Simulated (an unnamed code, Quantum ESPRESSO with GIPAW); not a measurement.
**Solid-state NMR of NaAsF6 by GIPAW**

The task is to compute the NMR parameters of NaAsF6 site by site.

Method: DFT, PBEsol, plane-wave PAW (pslibrary 1.0.0 recipes), scalar-relativistic, GIPAW; a patched development version of the program, in Quantum ESPRESSO with GIPAW 8.0dev (patched build).

## (1) The structure

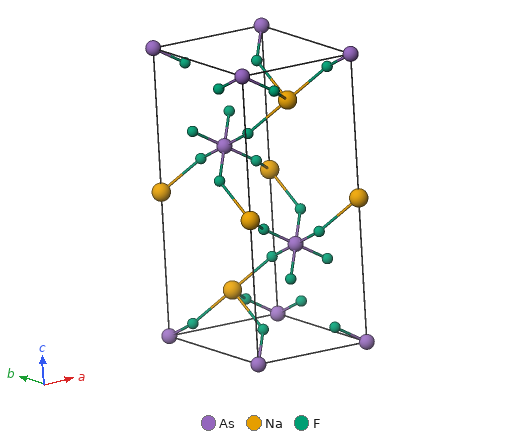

The cell as given, from a free direction (arsenic purple, sodium orange, fluorine teal). This picture shows the conventional cell, with its axes. Some periodic images of atoms are drawn too.

Structure file:

```cif
data_structure
_symmetry_space_group_name_H-M 'R-3:H'
_symmetry_Int_Tables_number 148
_cell_length_a 5.0966
_cell_length_b 5.0966
_cell_length_c 14.1219
_cell_angle_alpha 90.000
_cell_angle_beta 90.000
_cell_angle_gamma 120.000
_cell_volume 317.68
loop_
_atom_site_label
_atom_site_type_symbol
_atom_site_symmetry_multiplicity
_atom_site_Wyckoff_symbol
_atom_site_fract_x
_atom_site_fract_y
_atom_site_fract_z
_atom_site_occupancy
As1 As 3 a 0.00000 0.00000 0.00000 1
Na1 Na 3 b 0.33333 0.66667 0.16667 1
F1 F 18 f 0.67241 0.61750 0.26140 1
```

The cell is a computed entry of the Materials Project; it need not be the form that is stable at ambient conditions.

This structure had its atoms relaxed beforehand (DFT, PBEsol, plane-wave PAW (pslibrary 1.0.0 recipes), Quantum ESPRESSO with GIPAW), starting from the database entry, since shieldings follow bond lengths closely.

## (2) Ground state

GIPAW is a response on top of the ground state, so the wavefunctions come first. Their errors pass straight into the induced current, hence the tight threshold. No empty states are asked for: the response is solved without them. The mesh has a spacing of 0.50 Å⁻¹ at most. The PAW files were made with ld1.x from the pslibrary 1.0.0 recipes, with GIPAW reconstruction switched on (the recipe of F slightly mended, as the packaged one fails to give a sound file).

Input file scf.in:

```
&control
  calculation = 'scf'
  prefix = 'x'
  outdir = './tmp/'
  pseudo_dir = './'
/
&system
  ibrav = 0
  nat = 8
  ntyp = 3
  ecutwfc = 75
  ecutrho = 450
  nbnd = 33
/
&electrons
  conv_thr = 1.0d-10
  mixing_beta = 0.7
  electron_maxstep = 100
/
ATOMIC_SPECIES
  As 74.922 As.pbesol-dn-kjpaw_psl.1.0.0-gipaw.UPF
  Na 22.990 Na.pbesol-spn-kjpaw_psl.1.0.0-gipaw.UPF
  F 18.998 F.pbesol-n-kjpaw_psl.1.0.0-gipaw.UPF
CELL_PARAMETERS angstrom
  2.54831703 1.47127152 4.70729457
  -2.54831703 1.47127152 4.70729457
  0.00000000 -2.94254304 4.70729457
ATOMIC_POSITIONS crystal
  As 0.00000000 -0.00000000 0.00000000
  Na 0.50000000 0.50000000 0.50000000
  F 0.35609532 0.79350624 0.06618862
  F 0.06618862 0.35609532 0.79350624
  F 0.79350624 0.06618862 0.35609532
  F 0.64390468 0.20649376 0.93381138
  F 0.93381138 0.64390468 0.20649376
  F 0.20649376 0.93381138 0.64390468
K_POINTS automatic
  3 3 3 0 0 0
```

Launch:

```
mpirun -np 4 pw.x -nk 4 -in scf.in > scf.out
```

Log:

```text
using ibrav=0 with symmetry is DISCOURAGED, use correct ibrav instead

     bravais-lattice index     =            0
     lattice parameter (alat)  =      10.4905  a.u.
     unit-cell volume          =     714.6041 (a.u.)^3
     number of atoms/cell      =            8
     number of atomic types    =            3
     number of electrons       =        66.00
     number of Kohn-Sham states=           33
     kinetic-energy cutoff     =      75.0000  Ry
     charge density cutoff     =     450.0000  Ry
     scf convergence threshold =      1.0E-10
     mixing beta               =       0.7000
     number of iterations used =            8  plain     mixing
     Exchange-correlation= SLA-PW-PSX-PSC
                           (   1   4  10   8   0   0   0)
[...]
As               15.00    74.92200     As( 1.00)
     Na                9.00    22.99000     Na( 1.00)
     F                 7.00    18.99800     F ( 1.00)

      6 Sym. Ops., with inversion, found
[...]
number of k points=     6
[...]
Dense  grid:   115087 G-vectors     FFT dimensions: (  72,  72,  72)

     Smooth grid:    62731 G-vectors     FFT dimensions: (  60,  60,  60)

     Initial potential from superposition of free atoms

     starting charge      65.9933, renormalised to      66.0000
     Starting wfcs are   38 randomized atomic wfcs

     Self-consistent Calculation

     iteration #  1     ecut=    75.00 Ry     beta= 0.70
     Davidson diagonalization with overlap
     ethr =  1.00E-02,  avg # of iterations =  2.0

     total energy              =    -814.65134964 Ry
     estimated scf accuracy    <       1.01347469 Ry

     iteration #  2     ecut=    75.00 Ry     beta= 0.70
     Davidson diagonalization with overlap
     ethr =  1.54E-03,  avg # of iterations =  3.2

     total energy              =    -815.00064160 Ry
     estimated scf accuracy    <       0.85499138 Ry

     iteration #  3     ecut=    75.00 Ry     beta= 0.70
     Davidson diagonalization with overlap
     ethr =  1.30E-03,  avg # of iterations =  2.2

     total energy              =    -815.13506403 Ry
     estimated scf accuracy    <       0.01308235 Ry

[...]
total energy              =    -815.14886536 Ry
[...]
iteration # 10     ecut=    75.00 Ry     beta= 0.70
     Davidson diagonalization with overlap
     ethr =  5.08E-11,  avg # of iterations =  5.3

     total energy              =    -815.14886539 Ry
     estimated scf accuracy    <          6.0E-10 Ry

     iteration # 11     ecut=    75.00 Ry     beta= 0.70
     Davidson diagonalization with overlap
     ethr =  9.07E-13,  avg # of iterations =  5.3

     End of self-consistent calculation
     [one-electron energies left out]

!    total energy              =    -815.14886539 Ry
     total all-electron energy =     -6038.505531 Ry
     estimated scf accuracy    <          3.4E-11 Ry

     The total energy is the sum of the following terms:
     one-electron contribution =    -470.89556541 Ry
     hartree contribution      =     268.97714631 Ry
     xc contribution           =    -123.15318320 Ry
     ewald contribution        =    -302.65429290 Ry
     one-center paw contrib.   =    -187.42297019 Ry

     convergence has been achieved in  11 iterations
[...]
JOB DONE.
```

It converged in 11 cycles to an estimated accuracy of 3e-11 Ry, on 6 irreducible k-points.

## (3) Shieldings

A uniform field breaks periodicity, so gipaw.x applies it as a wave of small q and takes the limit. It solves for the first-order states, builds the induced current and gets the field at each nucleus by Biot–Savart; the PAW spheres add what the smooth waves miss near the nuclei. pawproj makes the reconstruction use the PAW data sets' own projectors.

Input file nmr.in:

```
&inputgipaw
  job = 'nmr'
  prefix = 'x'
  tmp_dir = './tmp/'
  restart_mode = 'from_scratch'
  verbosity = 'low'
  q_gipaw = 0.01
  spline_ps = .true.
  conv_threshold = 1.0d-11
  use_nmr_macroscopic_shape = .false.
  pawproj(1) = .true.
  pawproj(2) = .true.
  pawproj(3) = .true.
/
```

Launch:

```
mpirun -np 4 gipaw.x -in nmr.in > nmr.out
```

Log:

```text
[banner, memory and clock lines left out]
[a note of our patched build left out]

     Parallelizing q-star over 1 images

     IMPORTANT: XC functional enforced from input :
     Exchange-correlation= PBESOL
                           (   1   4  10   8   0   0   0)
     Any further DFT definition will be discarded
     Please, verify this is what you really want

[...]
WARNING: some symmetry operations do not permute x, y and z, so the susceptibility and the shape term are
     wrong: all shieldings move alike (in wurtzite BN nosym gave 13 and 6 ppm more at 3 and 6 points an axis).
     Run pw.x with nosym, and raise the mesh until the susceptibility stays

     alpha_pv=     92.5012 eV

     spline_ps is .false., expect some extrapolation errors

     q-space interpolation up to    90.00 Rydberg

     GIPAW job: nmr
     NMR macroscopic correction: no
[...]
Computing the magnetic susceptibility     isolve=0    ethr=  0.1000E-10
     Starting from scratch
     k-point #    1 of     6      pool #  1
[...]
End of magnetic susceptibility calculation

     f-sum rule (1st term):
           -47.2667         -0.0003          0.0000
             0.0003        -47.2667         -0.0000
            -0.0000         -0.0000        -47.2658

     f-sum rule (2nd term):
            -2.6105          0.0003         -0.0000
            -0.0003         -2.6105         -0.0000
            -0.0000         -0.0000         -2.6108

     f-sum rule (should be   -49.8730):
           -49.8772          0.0000          0.0000
            -0.0000        -49.8772         -0.0000
            -0.0000         -0.0000        -49.8766

[... susceptibilities left out ...]
     Contributions to the NMR chemical shifts: -------------------------------

     Macroscopic shape contribution in ppm:                    0.00
             0.0000          0.0000          0.0000
             0.0000          0.0000          0.0000
             0.0000          0.0000          0.0000

     Core contribution in ppm:

     Atom  1  As  pos: (  0.000000  0.000000  0.000000)  core sigma:        2539.84
     Atom  2  Na  pos: (  0.000000  0.000000  1.271939)  core sigma:         376.66
     Atom  3  F   pos: ( -0.200792  0.269596  1.030940)  core sigma:         305.83
     Atom  4  F   pos: ( -0.133081 -0.308689  1.030940)  core sigma:         305.83
     Atom  5  F   pos: (  0.333873  0.039093  1.030940)  core sigma:         305.83
     Atom  6  F   pos: (  0.200792 -0.269596  1.512937)  core sigma:         305.83
     Atom  7  F   pos: (  0.133081  0.308689  1.512937)  core sigma:         305.83
     Atom  8  F   pos: ( -0.333873 -0.039093  1.512937)  core sigma:         305.83

     Bare contribution in ppm:

     Atom  1  As  pos: (  0.000000  0.000000  0.000000)  bare sigma:          20.39
[...]
Atom  2  Na  pos: (  0.000000  0.000000  1.271939)  bare sigma:         126.28
[...]
Atom  3  F   pos: ( -0.200792  0.269596  1.030940)  bare sigma:          65.12
[...]
Atom  4  F   pos: ( -0.133081 -0.308689  1.030940)  bare sigma:          65.12
[...]
Atom  5  F   pos: (  0.333873  0.039093  1.030940)  bare sigma:          65.12
[...]
Atom  6  F   pos: (  0.200792 -0.269596  1.512937)  bare sigma:          65.12
[...]
Atom  7  F   pos: (  0.133081  0.308689  1.512937)  bare sigma:          65.12
[...]
Atom  8  F   pos: ( -0.333873 -0.039093  1.512937)  bare sigma:          65.12
[...]
Diamagnetic contribution in ppm:

     Atom  1  As  pos: (  0.000000  0.000000  0.000000)  dia sigma:         310.51
[...]
Atom  2  Na  pos: (  0.000000  0.000000  1.271939)  dia sigma:         108.27
[...]
Atom  3  F   pos: ( -0.200792  0.269596  1.030940)  dia sigma:          42.83
[...]
Atom  4  F   pos: ( -0.133081 -0.308689  1.030940)  dia sigma:          42.83
[...]
Atom  5  F   pos: (  0.333873  0.039093  1.030940)  dia sigma:          42.83
[...]
Atom  6  F   pos: (  0.200792 -0.269596  1.512937)  dia sigma:          42.83
[...]
Atom  7  F   pos: (  0.133081  0.308689  1.512937)  dia sigma:          42.83
[...]
Atom  8  F   pos: ( -0.333873 -0.039093  1.512937)  dia sigma:          42.83
[...]
Paramagnetic contribution in ppm:

     Atom  1  As  pos: (  0.000000  0.000000  0.000000)  para sigma:        -618.81
[...]
Atom  2  Na  pos: (  0.000000  0.000000  1.271939)  para sigma:         610.22
[...]
Atom  3  F   pos: ( -0.200792  0.269596  1.030940)  para sigma:          83.42
[...]
Atom  4  F   pos: ( -0.133081 -0.308689  1.030940)  para sigma:          83.42
[...]
Atom  5  F   pos: (  0.333873  0.039093  1.030940)  para sigma:          83.42
[...]
Atom  6  F   pos: (  0.200792 -0.269596  1.512937)  para sigma:          83.42
[...]
Atom  7  F   pos: (  0.133081  0.308689  1.512937)  para sigma:          83.42
[...]
Atom  8  F   pos: ( -0.333873 -0.039093  1.512937)  para sigma:          83.42
[...]
Paramagnetic US occ-occ contribution in ppm:

     Atom  1  As  pos: (  0.000000  0.000000  0.000000)  para_oo sigma:         -13.26
[...]
Atom  2  Na  pos: (  0.000000  0.000000  1.271939)  para_oo sigma:          -2.51
[...]
Atom  3  F   pos: ( -0.200792  0.269596  1.030940)  para_oo sigma:          -1.26
[...]
Atom  4  F   pos: ( -0.133081 -0.308689  1.030940)  para_oo sigma:          -1.26
[...]
Atom  5  F   pos: (  0.333873  0.039093  1.030940)  para_oo sigma:          -1.26
[...]
Atom  6  F   pos: (  0.200792 -0.269596  1.512937)  para_oo sigma:          -1.26
[...]
Atom  7  F   pos: (  0.133081  0.308689  1.512937)  para_oo sigma:          -1.26
[...]
Atom  8  F   pos: ( -0.333873 -0.039093  1.512937)  para_oo sigma:          -1.26
[...]
Paramagnetic US L_R Q_R contribution in ppm:

     Atom  1  As  pos: (  0.000000  0.000000  0.000000)  para_lq sigma:        -979.73
[...]
Atom  2  Na  pos: (  0.000000  0.000000  1.271939)  para_lq sigma:        -659.69
[...]
Atom  3  F   pos: ( -0.200792  0.269596  1.030940)  para_lq sigma:        -343.04
[...]
Atom  4  F   pos: ( -0.133081 -0.308689  1.030940)  para_lq sigma:        -343.04
[...]
Atom  5  F   pos: (  0.333873  0.039093  1.030940)  para_lq sigma:        -343.04
[...]
Atom  6  F   pos: (  0.200792 -0.269596  1.512937)  para_lq sigma:        -343.04
[...]
Atom  7  F   pos: (  0.133081  0.308689  1.512937)  para_lq sigma:        -343.04
[...]
Atom  8  F   pos: ( -0.333873 -0.039093  1.512937)  para_lq sigma:        -343.04
[...]
Total NMR chemical shifts in ppm: ---------------------------------------
     (adopting the Simpson convention for anisotropy and asymmetry)-----------

     Atom  1  As  pos: (  0.000000  0.000000  0.000000)  Total sigma:        1258.94
          1258.5655          6.7722         -0.0000
            -6.7722       1258.5655         -0.0000
            -0.0000          0.0000       1259.6744

     As      1    anisotropy:      1.11    eta:    0.0000
[...]
Atom  2  Na  pos: (  0.000000  0.000000  1.271939)  Total sigma:         559.22
           558.5036         -1.8812          0.0000
             1.8812        558.5036          0.0000
             0.0000          0.0000        560.6422

     Na      2    anisotropy:      2.14    eta:    0.0000
[...]
Atom  3  F   pos: ( -0.200792  0.269596  1.030940)  Total sigma:         152.90
           258.4720          5.4715        146.3592
             4.1558         47.0170          4.7048
           146.0862          3.0550        153.2060

     F       3    anisotropy:    312.70    eta:    0.0174
[...]
Atom  4  F   pos: ( -0.133081 -0.308689  1.030940)  Total sigma:         152.90
[... its tensor is left out ...]
     Atom  5  F   pos: (  0.333873  0.039093  1.030940)  Total sigma:         152.90
[... its tensor is left out ...]
     Atom  6  F   pos: (  0.200792 -0.269596  1.512937)  Total sigma:         152.90
[... its tensor is left out ...]
     Atom  7  F   pos: (  0.133081  0.308689  1.512937)  Total sigma:         152.90
[... its tensor is left out ...]
     Atom  8  F   pos: ( -0.333873 -0.039093  1.512937)  Total sigma:         152.90
[... its tensor is left out ...]
```

The f-sum rule is met to 0.0042 of 49.9 (0.008 %). Converged shieldings require that this miss be small, but a small miss does not prove them. gipaw.x warns that with these symmetry operations the susceptibility and the shape term are unreliable; the other terms are not touched.

From the symmetric part of each tensor, with principal values σ11 ≤ σ22 ≤ σ33: σ_iso is their mean, the span is σ33 − σ11 and the skew 3(σ_iso − σ22)/span. (gipaw.x prints an anisotropy in another convention.)

| site | atom no. | atoms in cell | σ_iso (ppm) | span (ppm) | skew |
| --- | --- | --- | --- | --- | --- |
| As | 1 | 1 | 1259 | 1 | 1.00 |
| Na | 2 | 1 | 559.2 | 2.1 | 1.00 |
| F | 3 | 6 | 152.9 | 314.5 | 0.98 |

The macroscopic shape term is switched off. For a spherical sample the valence susceptibility of this run would add about 7 ppm to every site, a rough estimate, since the susceptibility converges slowly and lacks part of the PAW terms, above all in hexagonal and trigonal cells. Differences within the crystal don't depend on it, but shieldings of different compounds can't be compared to better than a few ppm without it.

An axis of order three or more runs through As and Na, so two principal values coincide and the skew is ±1. In this run the largest span is that of F (site symmetry 1), with principal values 46.8, 50.5 and 361.4 ppm. On F the most shielded direction lies along its short bond to As: a field along the bond can't mix the bonding orbital with those across it, so the paramagnetic term is smallest there.

## (4) Electric field gradients

23Na and 75As have a quadrupole moment, which couples to the field gradient and broadens the lines. The gradient is a property of the ground-state density and needs no response; it is taken from a second code that counts the whole PAW charge. C_Q = eQV_zz/h, with Q = 0.104 barn for 23Na, 0.311 barn for 75As.

This step: DFT, PBEsol, plane-wave PAW, default files (PAW set soft_2), scalar-relativistic, field gradients (unnamed code), on the same atoms.

Input file input.yaml:

```yaml
crystal:
  lattice:
    - [2.5483170259, 1.4712715209, 4.7072945667]
    - [-2.5483170259, 1.4712715209, 4.7072945667]
    - [0.0, -2.9425430418, 4.7072945667]
  atoms:
    - { symbol: As, position: [0.0, 0.0, 0.0] }
    - { symbol: Na, position: [0.5, 0.5, 0.5] }
    - { symbol: F, position: [0.3560953201, 0.793506237, 0.0661886249] }
    - { symbol: F, position: [0.0661886249, 0.3560953201, 0.7935062369] }
    - { symbol: F, position: [0.7935062369, 0.0661886249, 0.3560953201] }
    - { symbol: F, position: [0.6439046799, 0.206493763, 0.9338113751] }
    - { symbol: F, position: [0.9338113751, 0.6439046799, 0.2064937631] }
    - { symbol: F, position: [0.2064937631, 0.9338113751, 0.6439046799] }
kpoints:
  mp_grid: { grid: [4, 4, 4] }
scf:
  occupations: { method: fixed }
hamiltonian:
  xc: pbesol
  pseudopotentials: { kind: paw, frozen_core: stored }
output:
  forces: false
  stress: false
  efg: { quadrupole_moments_barn: { As: 0.311, Na: 0.104 } }
  write_density: true
  write_potential: true
  elf: true
  volumetric_format: npy
```

Launch:

```
dft run input.yaml --threads 4 --pin off --max-ram 8192MiB --backend cpu --events-out ev --progress --plain --runs-dir out
```

Log:

```text
[... set-up, SCF cycles and energies left out ...]
--- PAW observables at the nuclei: V_zz in 10²¹ V/m², potentials from the cell's mean, atoms counted from 1 ---
  atom   1  As V_zz =    -0.262246   η = 0.0000   by run symmetry: allowed   C_q = -1.9721 MHz
  atom   2  Na V_zz =    -0.123249   η = 0.0000   by run symmetry: allowed   C_q = -0.3099 MHz
  atom   3  F  V_zz =   +20.334107   η = 0.0492   by run symmetry: allowed
  atom   4  F  V_zz =   +20.334107   η = 0.0492   by run symmetry: allowed
  atom   5  F  V_zz =   +20.334107   η = 0.0492   by run symmetry: allowed
  atom   6  F  V_zz =   +20.334107   η = 0.0492   by run symmetry: allowed
  atom   7  F  V_zz =   +20.334107   η = 0.0492   by run symmetry: allowed
  atom   8  F  V_zz =   +20.334107   η = 0.0492   by run symmetry: allowed
--- Band table (eV; the first three rows and the last of 14) ---
  k-point 0: bands = ["-46.3349", "-34.9379", "-34.9379", "-34.7917", "-34.7917", "-34.7890", "-22.2204", "-20.6568", "-20.5962", "-20.5962", "-19.8422", "-19.8422", "-18.3932", "-18.3932", "-18.3817", "-8.4921", "-4.5692", "-4.5692", "-4.4596", "-2.5650", "-2.3471", "-2.3471", "-1.8434", "-1.8434", "-1.1962", "-0.8131", "-0.8131", "-0.6195", "-0.5442", "-0.5442", "-0.4762", "-0.1855", "-0.1855", "5.3241", "10.3451", "11.3969", "11.9931", "11.9931", "15.1588", "15.1696", "15.5090"]
  k-point 1: bands = ["-46.3349", "-34.9379", "-34.9379", "-34.7917", "-34.7917", "-34.7889", "-22.1834", "-20.6480", "-20.6260", "-20.5914", "-19.8790", "-19.8668", "-18.4036", "-18.3764", "-18.3678", "-8.4167", "-4.6038", "-4.5177", "-4.4548", "-2.4606", "-2.3602", "-2.1611", "-1.9179", "-1.8609", "-1.1138", "-0.9903", "-0.9131", "-0.8385", "-0.7307", "-0.5921", "-0.3074", "-0.1866", "-0.1323", "5.7303", "10.2155", "11.7181", "11.7782", "12.2776", "14.0520", "14.7848", "15.2037"]
  k-point 2: bands = ["-46.3349", "-34.9379", "-34.9379", "-34.7917", "-34.7916", "-34.7889", "-22.1439", "-20.6894", "-20.6117", "-20.5811", "-19.9155", "-19.8924", "-18.4149", "-18.3606", "-18.3531", "-8.3379", "-4.6606", "-4.4734", "-4.3990", "-2.5363", "-2.2386", "-1.9889", "-1.8859", "-1.7402", "-1.5002", "-1.2107", "-0.9462", "-0.8711", "-0.7798", "-0.6104", "-0.2108", "-0.1703", "-0.1080", "6.0987", "10.3393", "11.6615", "11.9218", "12.0206", "13.6674", "14.3962", "15.1316"]
  k-point 13: bands = ["-46.3349", "-34.9379", "-34.9379", "-34.7917", "-34.7917", "-34.7889", "-22.1800", "-20.7032", "-20.5809", "-20.5809", "-19.8834", "-19.8834", "-18.4079", "-18.3629", "-18.3629", "-8.3254", "-4.5470", "-4.5470", "-4.4838", "-2.3517", "-2.3517", "-2.2738", "-1.6977", "-1.6977", "-1.3902", "-1.2525", "-1.0236", "-1.0236", "-0.6020", "-0.6020", "-0.3739", "-0.1349", "-0.1349", "6.0610", "9.8440", "11.8796", "12.0809", "12.0809", "13.6655", "14.8908", "15.4527"]

[the lines on potentials at the nuclei are left out]
```

It took 1.6 s on 4 threads; peak memory 0.43 GiB; 4.2 s of CPU time.

Among nuclei of half-integer spin the second-order effect is largest for 75As on As (spin 3/2, C_Q -1.97 MHz): at 9.4 T it moves the centre of gravity of the MAS line by -21 ppm from δ_iso, and by a quarter of that at twice the field, by δ_Q = −(3/40)(C_Q/ν0)²(1 + η²/3)[I(I+1) − 3/4]/[I²(2I−1)²] × 10⁶ ppm with ν0 = 68.8 MHz.

[end of part 1 of 2]

[Banner, clock, file and message-heading lines were taken out of the pw.x and gipaw.x logs.]

[Logs are printed without paths, hosts, clocks, repeated set-up lines and the standing remarks that a program may print on its own settings, such as how far it seeks lower states.]

[Hosts, paths, dates, database ids (printed as entryN), source tags and the programs' standing remarks are cut or masked in the printed files.]

[Where no reference line passes its bar on scatter, no shift is given, so a measured shift of this compound may stand uncompared.]
